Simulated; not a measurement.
# As_O in TiO₂: formation energy and charge states

As on an O site (As_O) in TiO₂ (Pbcn), in a supercell of 48 atoms. The energies are PBEsol results of an electronic-structure code, at geometries from r²SCAN. Formation energies are given with chemical potentials of the pure elements. For O that is the O-rich limit. Other conditions shift all charge states alike, by an amount that depends on the compounds of As too. Each straight piece belongs to one charge state, whose charge is the slope; dots mark the transition levels.

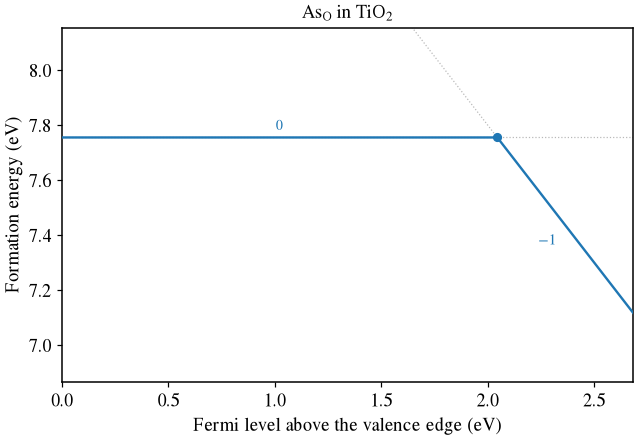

**Which charge state is the lowest with the Fermi level 1.1 eV above the valence edge, and what does the defect cost there?** 0, at 7.76 eV.

**Where is the level ε(0/−1)?** 2.05 eV above the valence edge, which is 0.64 eV below the conduction edge.

**Does it act as a donor or an acceptor when the Fermi level is in the middle of the gap?** Neither: it is neutral there.

Charge states from 0 to −1 were run. The corrections for finite cell size reach 0.50 eV. PBEsol gives a gap of 2.68 eV, probably less than the measured one, and it can misplace deep levels by several tenths of an eV. The chemical potential of As is that of the pure element; where a compound with the host's elements holds it more firmly, the true limit is lower, which raises all these energies alike and leaves the levels alone. The host's structure is taken as given; whether TiO₂ has it at room conditions isn't tested.

Values given without a source come from calculations.

Measured cost of this study's runs, whether or not they are used above, all on 4 threads of Arm Neoverse V2, shared host:

| run | level | formula | atoms | charge | k-mesh | cutoff | wall time |
| --- | --- | --- | --- | --- | --- | --- | --- |
| DFPT phonons | PBEsol | TiO2 | 12 | 0 | 5×5×5 | 420 eV | 3.3 min |
| SCF | PBEsol | Ti16AsO31 | 48 | -1 | 1×1×1 | 420 eV | 5.6 s |
| SCF and fields at the nuclei | PBEsol, spin-polarised | Ti16AsO31 | 48 | 0 | 1×1×1 | 420 eV | 21 s |
| SCF | PBEsol | TiO2 | 48 | 0 | 1×1×1 | 420 eV | 4.5 s |
| place-levels (post-processing) | PBEsol | Ti16AsO31 | 48 | 0 | – | – | 0.2 s |

Each time is that of one step. Some steps read the files of earlier runs, which need not all be listed here.
